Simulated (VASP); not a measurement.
## Local probes of BaThO3

Aim: the field gradients that the nuclei of BaThO3 feel, by functional. The cell has space group Pm-3m. The start is a cell from a database of measured crystal structures.

Calculated with VASP 6.6.1; LDA; plane waves and PAW (Th, Ba_sv_GW, O), in the first sound run; inputs show where later runs differ.

The database entry behind the starting cell is an old determination (1934), so it need not match the best structure at ambient conditions.

## 1. The starting structure

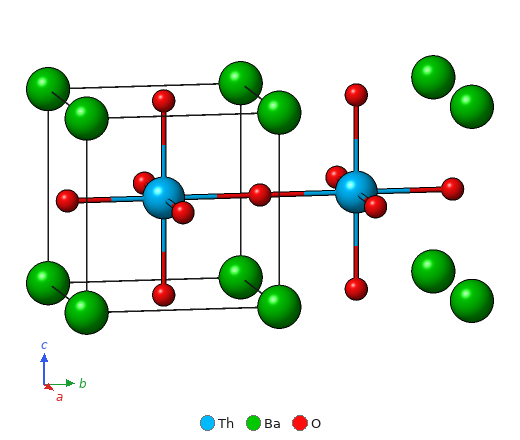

The cell as given, slightly off an axis (thorium blue, barium green, oxygen red). 1×2×1 cells are drawn. Some periodic images of atoms are drawn too.

As a file:

```xyz
5
Lattice="4.4800 0.0000 0.0000 0.0000 4.4800 0.0000 0.0000 0.0000 4.4800" Properties=species:S:1:pos:R:3 pbc="T T T"
Th    2.2400    2.2400    2.2400
Ba    0.0000    0.0000    0.0000
O     2.2400    0.0000    2.2400
O     0.0000    2.2400    2.2400
O     2.2400    2.2400    0.0000
```

## 2. Local probes at LDA

Field gradients probe the charge near the nuclei, so LASPH is on and the cutoff is at least 1.4 times the default of the data sets; this run is at LDA.

INCAR

```
SYSTEM = BaThO3
PREC = Accurate
ENCUT = 560
EDIFF = 1E-07
NELM = 100
ISMEAR = -1
SIGMA = 0.05
LREAL = .FALSE.
ALGO = Normal
GGA = CA
NBANDS = 26
LASPH = .TRUE.
LORBIT = 11
LWAVE = .FALSE.
LCHARG = .FALSE.
KPAR = 4
LEFG = .TRUE.
ICORELEVEL = 1
```

POSCAR

```
BaThO3
1.0
    4.4800000000      0.0000000000      0.0000000000
    0.0000000000      4.4800000000      0.0000000000
    0.0000000000      0.0000000000      4.4800000000
Th Ba O
1 1 3
Direct
    0.5000000000      0.5000000000      0.5000000000
    0.0000000000      0.0000000000      0.0000000000
    0.5000000000      0.0000000000      0.5000000000
    0.0000000000      0.5000000000      0.5000000000
    0.5000000000      0.5000000000      0.0000000000
```

KPOINTS

```
Automatic mesh
0
Gamma
6 6 6
0 0 0
```

PAW data sets: Th, Ba_sv_GW and O (PBE family, release 64).

Launch:

```console
> mpirun -np 4 vasp_std
```

Log:

```text
[banner, memory and clock lines left out]
running    4 mpi-ranks, on    1 nodes
 distrk:  each k-point on    1 cores,    4 groups
 distr:  one band on    1 cores,    1 groups

 POSCAR found type information on POSCAR ThBaO
 POSCAR found :  3 types and       5 ions
|                                                                             |
|               ----> ADVICE to this user running VASP <----                  |
|                                                                             |
|     You enforced a specific xc type in the INCAR file but a different       |
|     [... a line on the potential file left out ...]
|     I HOPE YOU KNOW WHAT YOU ARE DOING!                                     |
|                                                                             |

 LDA part: xc-table for (Slater(with rela. corr.)+CA(PZ))
 , standard interpolation
 POSCAR, INCAR and KPOINTS ok, starting setup
 FFT: planning ... GRIDC
 FFT: planning ... GRID_SOFT
 FFT: planning ... GRID
 WAVECAR not read
 entering main loop
       N       E                     dE             d eps       ncg     rms          rms(c)
DAV:   1     0.544569852585E+03    0.54457E+03   -0.18298E+04  1040   0.162E+03
DAV:   2     0.775261324767E+02   -0.46704E+03   -0.45572E+03  1328   0.487E+02
DAV:   3    -0.469647731707E+02   -0.12449E+03   -0.12118E+03  1842   0.228E+02
DAV:   4    -0.537675403767E+02   -0.68028E+01   -0.67864E+01  1776   0.606E+01
DAV:   5    -0.540280289534E+02   -0.26049E+00   -0.26024E+00  1796   0.945E+00    0.554E+01
DAV:   6    -0.460747655064E+02    0.79533E+01   -0.51203E+01  1228   0.391E+01    0.486E+01
DAV:   7    -0.459174928398E+02    0.15727E+00   -0.72691E+00  1808   0.248E+01    0.307E+01
DAV:   8    -0.458305070041E+02    0.86986E-01   -0.17868E+00  1434   0.840E+00    0.805E+00
DAV:   9    -0.457501579905E+02    0.80349E-01   -0.67583E-01  1646   0.605E+00    0.658E-01
DAV:  10    -0.457523175644E+02   -0.21596E-02   -0.35560E-02  1576   0.121E+00    0.929E-01
DAV:  11    -0.457510439672E+02    0.12736E-02   -0.43846E-03  1680   0.564E-01    0.239E-01
DAV:  12    -0.457509731901E+02    0.70777E-04   -0.15737E-03  1656   0.228E-01    0.130E-01
DAV:  13    -0.457509624577E+02    0.10732E-04   -0.11670E-04  1652   0.880E-02    0.916E-02
DAV:  14    -0.457509627274E+02   -0.26969E-06   -0.10758E-05  1548   0.234E-02    0.323E-02
DAV:  15    -0.457509613741E+02    0.13533E-05   -0.43547E-06  1792   0.140E-02    0.995E-03
DAV:  16    -0.457509612626E+02    0.11149E-06   -0.23209E-06  1536   0.791E-03    0.401E-03
DAV:  17    -0.457509612402E+02    0.22363E-07   -0.25881E-07  1072   0.418E-03
ion   1
     0.0000000     0.0000000    -0.0000000     0.0000000     0.0000000     0.0000000
     0.0000714     0.0000000    -0.0000000     0.0000000     0.0000000     0.0000000
     0.0000984     0.0000000    -0.0000000     0.0000000     0.0000000     0.0000000
     0.0001354     0.0000000    -0.0000000     0.0000000     0.0000000     0.0000000
     0.0001865     0.0000000    -0.0000000     0.0000000     0.0000000     0.0000000

     0.0000000    -0.0000000    -0.0000000     0.0000000    -0.0000000    -0.0000000
     0.0000714    -0.0000000    -0.0000000     0.0000000    -0.0000000    -0.0000000
     0.0000984    -0.0000000    -0.0000000     0.0000000    -0.0000000    -0.0000000
     0.0001354    -0.0000000    -0.0000000     0.0000000    -0.0000000    -0.0000000
     0.0001865    -0.0000000    -0.0000000     0.0000000    -0.0000000    -0.0000000

ion   2
     0.0000000     0.0000000    -0.0000000     0.0000000    -0.0000000    -0.0000000
     0.0000600     0.0000000    -0.0000000     0.0000000    -0.0000000    -0.0000000
     0.0000826     0.0000000    -0.0000000     0.0000000    -0.0000000    -0.0000000
     0.0001137     0.0000000    -0.0000000     0.0000000    -0.0000000    -0.0000000
     0.0001566     0.0000000    -0.0000000     0.0000000    -0.0000000    -0.0000000

     0.0000000    -0.0000000    -0.0000000     0.0000000    -0.0000000    -0.0000000
     0.0000600    -0.0000000    -0.0000000     0.0000000    -0.0000000    -0.0000000
     0.0000826    -0.0000000    -0.0000000     0.0000000    -0.0000000    -0.0000000
     0.0001137    -0.0000000    -0.0000000     0.0000000    -0.0000000    -0.0000000
     0.0001566    -0.0000000    -0.0000000     0.0000000    -0.0000000    -0.0000000

ion   3
     0.0000000     0.0000000    -0.0000000    -9.6761597    -0.0000000   -16.7596002
     0.0000293     0.0000000    -0.0000000    -9.6761596    -0.0000000   -16.7596000
     0.0000403     0.0000000    -0.0000000    -9.6761595    -0.0000000   -16.7595999
     0.0000555     0.0000000    -0.0000000    -9.6761594    -0.0000000   -16.7595997
     0.0000765     0.0000000    -0.0000000    -9.6761592    -0.0000000   -16.7595994

     0.0000000     0.0000000    -0.0000000   -26.5109447    -0.0000000   -45.9183031
     0.0000293     0.0000000    -0.0000000   -26.5109383    -0.0000000   -45.9182921
     0.0000403     0.0000000    -0.0000000   -26.5109340    -0.0000000   -45.9182847
     0.0000555     0.0000000    -0.0000000   -26.5109267    -0.0000000   -45.9182721
     0.0000765     0.0000000    -0.0000000   -26.5109145    -0.0000000   -45.9182509

ion   4
     0.0000000     0.0000000    -0.0000000    -9.6761597    -0.0000000    16.7596002
     0.0000293     0.0000000    -0.0000000    -9.6761596    -0.0000000    16.7596000
     0.0000403     0.0000000    -0.0000000    -9.6761595    -0.0000000    16.7595999
     0.0000555     0.0000000    -0.0000000    -9.6761594    -0.0000000    16.7595997
     0.0000765     0.0000000    -0.0000000    -9.6761592    -0.0000000    16.7595994

     0.0000000     0.0000000    -0.0000000   -26.5109447    -0.0000000    45.9183031
     0.0000293     0.0000000    -0.0000000   -26.5109383    -0.0000000    45.9182921
     0.0000403     0.0000000    -0.0000000   -26.5109340    -0.0000000    45.9182847
     0.0000555     0.0000000    -0.0000000   -26.5109267    -0.0000000    45.9182721
     0.0000765     0.0000000    -0.0000000   -26.5109145    -0.0000000    45.9182509

ion   5
     0.0000000    -0.0000000     0.0000000    19.3523193     0.0000000    -0.0000000
     0.0000293    -0.0000000     0.0000000    19.3523192     0.0000000    -0.0000000
     0.0000403    -0.0000000     0.0000000    19.3523191     0.0000000    -0.0000000
     0.0000555    -0.0000000     0.0000000    19.3523189     0.0000000    -0.0000000
     0.0000765    -0.0000000     0.0000000    19.3523184     0.0000000    -0.0000000

     0.0000000    -0.0000000     0.0000000    53.0218894     0.0000000    -0.0000000
     0.0000293    -0.0000000     0.0000000    53.0218766     0.0000000    -0.0000000
     0.0000403    -0.0000000     0.0000000    53.0218680     0.0000000    -0.0000000
     0.0000555    -0.0000000     0.0000000    53.0218535     0.0000000    -0.0000000
     0.0000765    -0.0000000     0.0000000    53.0218290     0.0000000    -0.0000000

   1 F= -.45750961E+02 E0= -.45750961E+02  d E =-.218727E-10
```

It took 11 s on 4 MPI ranks of Intel Xeon 6975P-C (Granite Rapids), shared host; peak memory 0.9 GiB; 43 s of CPU time.

The logs omit lines about the potential files and the build; timing stands in the text.

OUTCAR, selected parts (step 2):

```text
ion  position               nearest neighbor table
   1  0.500  0.500  0.500-   3 2.24   4 2.24   5 2.24   5 2.24   3 2.24   4 2.24
   2  0.000  0.000  0.000-
   3  0.500  0.000  0.500-   1 2.24   1 2.24
   4  0.000  0.500  0.500-   1 2.24   1 2.24
   5  0.500  0.500  0.000-   1 2.24   1 2.24

  LATTYP: Found a simple cubic cell.
 ALAT       =     4.4800000000

 Subroutine GETGRP returns: Found 48 space group operations
 (whereof 48 operations were pure point group operations)

The static configuration has the point symmetry O_h .

 Found     20 irreducible k-points:

   k-points           NKPTS =     20   k-points in BZ     NKDIM =     20   number of bands    NBANDS=     26

   dimension x,y,z NGX =    36 NGY =   36 NGZ =   36
   dimension x,y,z NGXF=    72 NGYF=   72 NGZF=   72

   ENCUT  =  560.0 eV  41.16 Ry    6.42 a.u.   8.64  8.64  8.64*2*pi/ulx,y,z

   NELECT =      40.0000    total number of electrons

 k-points in reciprocal lattice and weights: Automatic mesh
   0.00000000  0.00000000  0.00000000       0.005
   0.16666667  0.00000000  0.00000000       0.028
   0.33333333  0.00000000  0.00000000       0.028
   0.50000000  0.00000000  0.00000000       0.014
   0.16666667  0.16666667  0.00000000       0.056
   0.33333333  0.16666667  0.00000000       0.111
   0.50000000  0.16666667  0.00000000       0.056
   0.33333333  0.33333333  0.00000000       0.056
   0.50000000  0.33333333  0.00000000       0.056
[...]
0.50000000  0.50000000  0.33333333       0.028
   0.50000000  0.50000000  0.50000000       0.005

 the core state eigenenergies are
   1-  1s-109979.3555  2s -20377.1741  2p -17038.7700  3s  -5095.7412  3p  -4164.3243
       3d  -3332.0488  4s  -1269.7816  4p   -965.4243  4d   -650.7694  4f   -313.8725
       5s   -267.4581  5p   -174.8113  5d    -75.3151
   2-  1s -37238.4149  2s  -5875.8841  2p  -5267.0942  3s  -1231.3593  3p  -1036.2934
       3d   -753.2540  4s   -232.4239  4p   -169.5244  4d    -78.2512
   3-  1s   -499.8285
   4-  1s   -499.8285
   5-  1s   -499.8285

 E-fermi :   5.7246

 k-point     1 :       0.0000    0.0000    0.0000
  band No.  band energies     occupation
    ...
     16       2.4530      2.00000
     17       2.4530      2.00000
     18       4.6177      2.00000
     19       4.6177      2.00000
     20       4.6177      2.00000
     21       7.4660      0.00000
     22       7.4660      0.00000
     23       7.6119      0.00000
     24       7.9480      0.00000
     25       7.9480      0.00000
    ...

 k-point     2 :       0.1667    0.0000    0.0000
  band No.  band energies     occupation
    ...
     16       2.3786      2.00000
     17       2.3786      2.00000
     18       3.8748      2.00000
     19       4.5524      2.00000
     20       4.5524      2.00000
     21       7.7966      0.00000
     22       7.8131      0.00000
     23       8.0748      0.00000
     24       8.1800      0.00000
     25       8.3853      0.00000
    ...

 k-point     3 :       0.3333    0.0000    0.0000
  band No.  band energies     occupation
    ...
     16       2.2049      2.00000
     17       2.2049      2.00000
     18       2.5280      2.00000
     19       4.4436      2.00000
     20       4.4436      2.00000
     21       8.4349      0.00000
     22       8.4977      0.00000
     23       8.5404      0.00000
     24       9.3967      0.00000
     25       9.3980      0.00000
    ...

  Total        1.8201727      1.8201727      1.8201727      0.0000000     -0.0000000     -0.0000000
  in kB       32.4331513     32.4331513     32.4331513      0.0000000     -0.0000000     -0.0000000
  external PRESSURE =      32.4331513 kB  Pullay stress =       0.0000000 kB

  energy-cutoff  :      560.00
  volume of cell :       89.92
      direct lattice vectors                 reciprocal lattice vectors
     4.480000000  0.000000000  0.000000000     0.223214286  0.000000000  0.000000000
     0.000000000  4.480000000  0.000000000     0.000000000  0.223214286  0.000000000
     0.000000000  0.000000000  4.480000000     0.000000000  0.000000000  0.223214286

 POSITION                                       TOTAL-FORCE (eV/Angst)
 -----------------------------------------------------------------------------------
      2.24000      2.24000      2.24000         0.000000      0.000000      0.000000
      0.00000      0.00000      0.00000         0.000000      0.000000      0.000000
      2.24000      0.00000      2.24000         0.000000      0.000000      0.000000
      0.00000      2.24000      2.24000         0.000000      0.000000      0.000000
      2.24000      2.24000      0.00000         0.000000      0.000000      0.000000
 -----------------------------------------------------------------------------------
    total drift:                                0.000000      0.000000      0.000000

  FREE ENERGIE OF THE ION-ELECTRON SYSTEM (eV)
  ---------------------------------------------------
  free  energy   TOTEN  =       -45.7509612402 eV

  energy  without entropy=      -45.7509612402  energy(sigma->0) =      -45.75096124

 Electric field gradients after diagonalization (V/A^2)
 (convention: |V_zz| > |V_xx| > |V_yy|)
----------------------------------------------------------------------
 ion       V_xx      V_yy      V_zz     asymmetry (V_yy - V_xx)/ V_zz
----------------------------------------------------------------------
   1       0.000     0.000     0.000      -0.147
   2      -0.000     0.000     0.000       0.423
   3      30.003    30.003   -60.006       0.000
   4      30.003    30.003   -60.006       0.000
   5      30.003    30.003   -60.006       0.000
----------------------------------------------------------------------

 total charge
# of ion       s       p       d       f       tot
--------------------------------------------------
    1        2.152   5.981   1.084   0.804  10.022
    2        1.878   4.497   0.082   0.013   6.469
    3        1.559   3.440   0.000   0.000   4.998
    4        1.559   3.440   0.000   0.000   4.998
    5        1.559   3.440   0.000   0.000   4.998
--------------------------------------------------
tot          8.706  20.797   1.166   0.817  31.486

[... 3 further parts left out ...]
```

These are scalar-relativistic Kohn-Sham levels of the ground state, with no core hole, so they are not binding energies. The PAW data sets were made with PBE, a small mismatch for LDA.

This step gave:

```yaml
free_energy_toten: -45.75 eV
fermi_energy: 5.725 eV
pressure: 3.243 GPa
```

The two shallowest core shells; atoms whose shallowest level rounds to another's at 0.01 eV are left out. Core levels, by row:

```csv
atom,shell,level below the valence-band top (eV)
Th1,5p,179.4
Th1,5d,79.93
Ba2,4p,174.1
Ba2,4d,82.87
O3,1s,504.4
```

Electric field gradients, by row:

```csv
atom,Vxx (V/Å²),Vyy (V/Å²),Vzz (V/Å²),asymmetry
Th1,0,0,0,-
Ba2,0,0,0,-
O3,30,30,-60.01,0
O4,30,30,-60.01,0
O5,30,30,-60.01,0
```

The largest gradient is -60.01 V/Å², at O3.

(Part 1 of 2 ends here.)

[Lines on the potential files, build, host, timing and source positions are cut from VASP's logs without a mark.]

[Logs are printed without paths, hosts, clocks, repeated set-up lines and the standing remarks that a program may print on its own settings, such as how far it seeks lower states.]

[Hosts, paths, dates, database ids (printed as entryN), source tags and the programs' standing remarks are cut or masked in the printed files.]
